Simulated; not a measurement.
**Cost against accuracy in the optics of MoSeS (model structure)**

Settings are changed, step by step, from a base run on MoSeS (model structure). The structure is a model built here, which may or may not match a known phase.

Method: DFT, PBE, plane-wave PAW, default files, scalar-relativistic, independent-particle optical response without local fields.

**1. The structure**

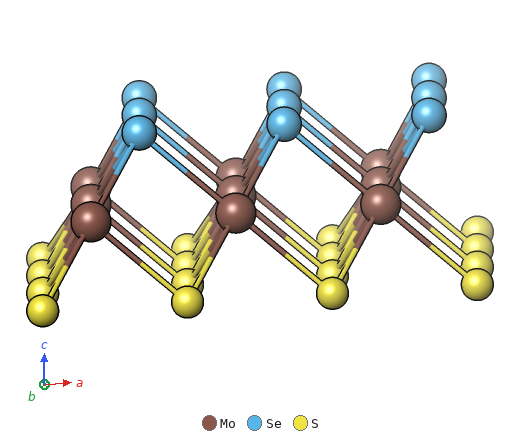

The starting structure, seen nearly edge on (molybdenum brown, selenium blue, sulfur yellow). 3×3×1 cells are drawn. Bonds to atoms that aren't drawn are left out. Some periodic images of atoms are drawn too.

The cell holds 3 atoms: 1 Mo, 1 Se and 1 S. Cell: a = 3.289 Å, b = 3.289 Å, c = 30.142 Å, α = 90.0°, β = 90.0°, γ = 60.0°. The S of the upper face replaced by Se in a single layer of MoS2. Vacuum lies along c. The height across the vacuum is the one that the program set for its solve, not the one typed.

**2. Relaxation**

Spectra hang on bond lengths, so the cell is first brought to its minimum.

This step: DFT, PBE, plane-wave PAW, default files, scalar-relativistic, relaxation.

input.yaml reads:

```yaml
crystal:
  lattice:
    - [3.28860577, 0.0, 0.0]
    - [1.64430288, 2.84801614, 0.0]
    - [0.0, 0.0, 19.05749833]
  atoms:
    - { symbol: Mo, position: [0.33333333, 0.33333333, 0.5] }
    - { symbol: Se, position: [0.66666667, 0.66666667, 0.58319284] }
    - { symbol: S, position: [0.0, 0.0, 0.41680716] }
  periodic: [true, true, false]
kpoints:
  mp_grid: { grid: [9, 9, 1] }
scf:
  occupations: { method: fermi_dirac, width: 0.05 }
hamiltonian:
  xc: pbe
  pseudopotentials: { kind: paw }
output:
  forces: true
  stress: true
relax:
  f_tol: 0.02
  max_steps: 50
  cell: {}
```

Launch:

```console
$ dft run input.yaml --threads 4 --pin off --max-ram 8192MiB --backend cpu --events-out ev --progress --plain --runs-dir out
```

Numbers of over 12 decimals in the logs are rounded to 6 here.

The program printed:

```text
[...]
F+E_penalty+E_count = -11328.76611406 eV   max|allowed force component| = 1.692e-2 eV/Å   (the final SCF, on the basis selected at the relaxed cell)
  cell:  # Å, volume = 271.4290 Å³
    - [3.224618, 2.830582665451225e-9, 0]
    - [1.612309, 2.792601, 0]
    - [0, 0, 30.141790]
  atoms:
    - { symbol: Mo, position: [0.333333, 0.333333, 0.313492] }
    - { symbol: Se, position: [0.666667, 0.666667, 0.372588] }
    - { symbol: S, position: [0, -4.1310962104489853e-19, 0.262313] }
[key lines of the parts left out:]
SCF converged after 6 iterations
Free energy (F): -11328.766114 eV
Fermi energy:    -4.801484 eV
P = ½ c Tr σ = -0.0359 N/m
```

It took 7.7 s on 4 threads of Intel Xeon Platinum 8375C at 2.90GHz (Ice Lake), shared host; peak memory 0.64 GiB; 28 s of CPU time.

With the open boundary the program solves in a cell lengthened to 30.1 Å along the normal; volumes below are of that cell.

Step by step:

| step | energy less that of the first step (eV) | largest force component (eV/Å) | volume (Å³) |
| --- | --- | --- | --- |
| 1 | 0.0000 | 2.4761 | 282.31 |
| 2 | -0.1694 | 0.4768 | 275.29 |
| 3 | -0.1812 | 0.3274 | 271.87 |
| 4 | -0.1850 | 0.0170 | 271.43 |
| 5* | -0.1847 | 0.0169 | 271.43 |

Relaxation steps marked * repeat the geometry before them on a plane-wave basis chosen anew for their cell, so energy and pressure can jump there.

Forces are held to the 6 operations that the run works with; a distortion that breaks them can't arise in this run.

```csv
cell as run,before,after,change
a (Å),3.289,3.225,-1.9 %
b (Å),3.289,3.225,-1.9 %
```

The atoms that moved most (Å, along periodic axes as changes of fractional coordinates times the final cell, across vacuum about the mean position):

| atom | dx | dy | dz | length |
| --- | --- | --- | --- | --- |
| Se2 | 0.000 | 0.000 | 0.116 | 0.116 |
| Mo1 | 0.000 | 0.000 | -0.080 | 0.080 |
| S3 | 0.000 | 0.000 | -0.037 | 0.037 |

Final coordinates:

```xyz
3
Lattice="3.2246 0.0000 0.0000 1.6123 2.7926 0.0000 0.0000 0.0000 30.1418" Properties=species:S:1:pos:R:3
Mo    1.6123    0.9309    9.4492
Se    3.2246    1.8617   11.2305
S     0.0000    0.0000    7.9066
```

The relaxation ends with a largest force component of 0.017 eV/Å.

**3. Spectrum**

The spectrum is a sum over vertical transitions between filled and empty bands at the fixed density, so many empty bands are needed.

This step: DFT, PBE, plane-wave PAW, default files, scalar-relativistic, independent-particle optical response without local fields.

input.yaml reads:

```yaml
crystal:
  lattice:
    - [3.2246179832, 2.8e-09, 0.0]
    - [1.6123089892, 2.7926010924, 0.0]
    - [0.0, 0.0, 30.1417896375]
  atoms:
    - { symbol: Mo, position: [0.3333333333, 0.3333333333, 0.3134917205] }
    - { symbol: Se, position: [0.6666666667, 0.6666666667, 0.3725875172] }
    - { symbol: S, position: [0.0, 0.0, 0.2623132711] }
  periodic: [true, true, false]
kpoints:
  mp_grid: { grid: [12, 12, 1] }
scf:
  occupations: { method: fermi_dirac, width: 0.1 }
hamiltonian:
  xc: pbe
  pseudopotentials: { kind: paw }
output:
  optics:
    e_range: [0, 12]
    de: 0.05
    sigma: 0.1
    drude_damping: 0.03
    nscf_kmesh: { grid: [24, 24, 1] }
    bands: { spectra_wanted_up_to: 12 }
```

The program printed:

```text
[...]
Crystal: 3 atoms, lattice volume = 271.429 Å³
Basis set: ecut = 420 eV, 5369 PW (Γ)
Bands: 22, of which v1, the nominal top of the filled ones, is band 18 counted from 1 (17 counted from 0)
[...]
k-points: 19 of 144 (time reversal used)
[...]
SCF 1 converged in 10 iterations: F = -11328.773338 eV  dr2 = 2.32e-12
[...]
SCF converged after 10 iterations
Free energy (F): -11328.773338 eV
[...]
Fermi energy:    -4.856239 eV
[...]
(head of the table of spectra)
# intraband_term = drude
# n_periodic_directions = 2
# eps1_interband_at_0(xx yy zz xy xz yz) = 24.327338 24.327338 2.893916 -0.000000 0.000000 -0.000000
# eps1_interband_at_0_completed(xx yy zz) = 24.341515 24.341515 2.907411
# k_sum = mesh_cells
# eps2_relative_error = 0.0021
# drude_weight_relative_error = 0.0106
# eps1_interband_at_0_relative_error = 0.0061
# f_sum_interband_n_eff(xx yy zz) = 20.639445 20.639445 21.087783
# f_sum_interband_n_eff_momentum_only(xx yy zz) = 20.392404 20.392404 20.754148
# fermi_ev = -4.844873
# fermi_mp_grid = 24 24 1
# fermi_mp_shift = 0 0 0
# occupation_method = fermi_dirac
# smearing_width_ev = 1e-1
# drude_damping_ev = 3e-2
# drude_plasma_energy_squared_ev2(xx yy zz xy xz yz) = 1.618641 1.618641 0.000000 0.000000 0.000000 0.000000
# drude_plasma_energy_ev(xx yy zz) = 1.272258 1.272258 0.000000
# f_sum_intraband_n_eff(xx yy zz) = 0.318634 0.318634 0.000000
# f_sum_n_eff(xx yy zz) = 20.958079 20.958079 21.087783 of n_electrons = 36.000000
```

Wall time 58 s (4 threads); peak memory 2.2 GiB.

Numbers from this step:

- strongest absorbance peak: 5.347 eV
- peak absorbance: 18.22 %
- bands summed: 67
- spectra valid up to: 20.30 eV
- program's estimate of the k-sum error in Im epsilon: 0.21 %
- electrons in the f-sum: 20.96

The absorbance of the free sheet, E ∥ x or y has structure finer than the step of the table below, so its rows give means over 0.5 eV, whole bins alone (the curve runs from 0.3 to 12 eV). Peaks (eV: height): 1.50: 15.3, 3.95: 11.5, 4.40: 17.5, 5.35: 18.2, 7.00: 13.8, 9.05: 17.1, 10.80: 16.4.

Absorbance of the free sheet, E ∥ x or y against photon energy; means over each step:

```csv
photon energy (eV),"absorbance of the free sheet, E ∥ x or y (%)"
1.0,9.07
1.5,14.0
2.0,10.7
2.5,7.54
3.0,7.28
3.5,8.76
4.0,10.5
4.5,15.2
5.0,13.0
5.5,15.6
6.0,11.0
6.5,9.06
7.0,9.96
7.5,6.90
8.0,6.67
8.5,7.28
9.0,14.1
9.5,11.0
10.0,13.0
10.5,15.0
11.0,15.2
11.5,12.5
```

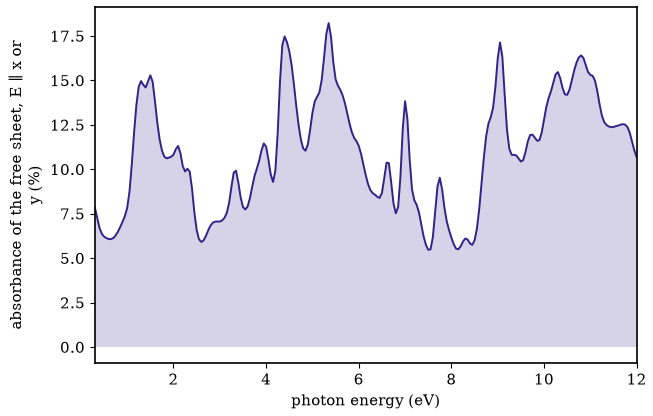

Absorbance of the free sheet, E ∥ x or y, plotted against photon energy.

**4. Functional PBEsol**

Another local or semilocal functional on the same cell shows how much of the result is the choice of functional.

This step: DFT, PBEsol, plane-wave PAW, default files, scalar-relativistic, independent-particle optical response without local fields.

Changes to input.yaml since step 3:

```diff
@@ -15,3 +15,3 @@
 hamiltonian:
-  xc: pbe
+  xc: pbesol
   pseudopotentials: { kind: paw }
```

The program printed:

```text
[...]
Crystal: 3 atoms, lattice volume = 271.429 Å³
Basis set: ecut = 420 eV, 5369 PW (Γ)
Bands: 22, of which v1, the nominal top of the filled ones, is band 18 counted from 1 (17 counted from 0)
[...]
k-points: 19 of 144 (time reversal used)
[...]
SCF 1 converged in 10 iterations: F = -11208.288551 eV  dr2 = 6.68e-12
[...]
SCF converged after 10 iterations
Free energy (F): -11208.288551 eV
[...]
Fermi energy:    -4.908852 eV
[...]
(head of the table of spectra)
# intraband_term = drude
# n_periodic_directions = 2
[...]
# eps1_interband_at_0_completed(xx yy zz) = 24.223626 24.223626 2.909746
# k_sum = mesh_cells
# eps2_relative_error = 0.0021
# drude_weight_relative_error = 0.0110
# eps1_interband_at_0_relative_error = 0.0060
# f_sum_interband_n_eff(xx yy zz) = 20.627155 20.627155 21.076239
# f_sum_interband_n_eff_momentum_only(xx yy zz) = 20.397549 20.397549 20.764657
# fermi_ev = -4.897365
# fermi_mp_grid = 24 24 1
# fermi_mp_shift = 0 0 0
# occupation_method = fermi_dirac
# smearing_width_ev = 1e-1
# drude_damping_ev = 3e-2
[...]
# drude_plasma_energy_ev(xx yy zz) = 1.270271 1.270271 0.000000
# f_sum_intraband_n_eff(xx yy zz) = 0.317640 0.317640 0.000000
# f_sum_n_eff(xx yy zz) = 20.944795 20.944795 21.076239 of n_electrons = 36.000000
```

It took 66 s on 4 threads; peak memory 2.2 GiB; 4.2 min of CPU time.

Numbers from this step:

| Quantity | Value |
| --- | --- |
| strongest absorbance peak | 5.334 eV |
| peak absorbance | 18.15 % |
| bands summed | 66 |
| spectra valid up to | 19.92 eV |
| electrons in the f-sum | 20.94 |

The absorbance of the free sheet has structure finer than the step of the table below, so its rows give means over 1 eV, whole bins alone (the curve runs from 0.3 to 12 eV). Peaks (eV: height): base run 1.5: 15.3, 4.0: 11.5, 4.4: 17.5, 5.3: 18.2, 7.0: 13.8, 9.1: 17.1, 10.8: 16.4; functional PBEsol 1.5: 15.4, 4.0: 11.6, 4.4: 17.4, 5.3: 18.1, 7.0: 14.6, 9.1: 17.3, 10.8: 16.2.

The runs together. Table of absorbance of the free sheet by photon energy; means over each step:

| photon energy (eV) | base run (%) | functional PBEsol (%) |
| --- | --- | --- |
| 1 | 9.78 | 9.68 |
| 2 | 10.9 | 11.2 |
| 3 | 7.47 | 7.56 |
| 4 | 11.4 | 11.6 |
| 5 | 14.3 | 14.2 |
| 6 | 11.2 | 11.3 |
| 7 | 9.03 | 9.35 |
| 8 | 6.61 | 6.73 |
| 9 | 11.9 | 12.3 |
| 10 | 13.0 | 13.2 |
| 11 | 14.6 | 14.3 |

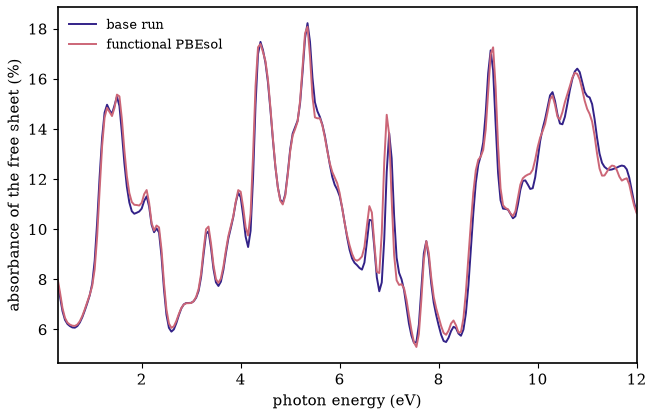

Absorbance of the free sheet against photon energy.

The strongest peak goes from 5.35 to 5.33 eV, at about the same cost.

**5. Summary of results**

```json
{"strongest absorbance peak": "5.35 eV", "peak absorbance": "18.2 %"}
```

**Reading.** In the base run the highest peak of the absorbance, the carriers’ rise at the lowest energies apart, is 18.2 % of normally incident light, at 5.35 eV (E ∥ x, up to 12 eV). The carriers' damping of 0.03 eV is typed, not computed; it shapes the response at the lowest energies. The run has no spin polarisation; magnetic order or correlation, untested here, could change the spectrum. In the base run the cell is 30.1 Å high, and the in-plane polarisability is (ε − 1) times that height over 4π; a run in another cell uses its own height. Bands touch or overlap by little at this level, so the carriers are few and their weight hangs on smearing, mesh and functional. The Fermi-Dirac width of 0.1 eV acts as an electron temperature of 1200 K in the carriers' term. Besides steps told in other documents, this task had 1 step that the program refused or didn't finish; those not told in a step above aren't shown.

[Logs are printed without paths, hosts, clocks, repeated set-up lines and the standing remarks that a program may print on its own settings, such as how far it seeks lower states.]

[Hosts, paths, dates, database ids (printed as entryN), source tags and the programs' standing remarks are cut or masked in the printed files.]
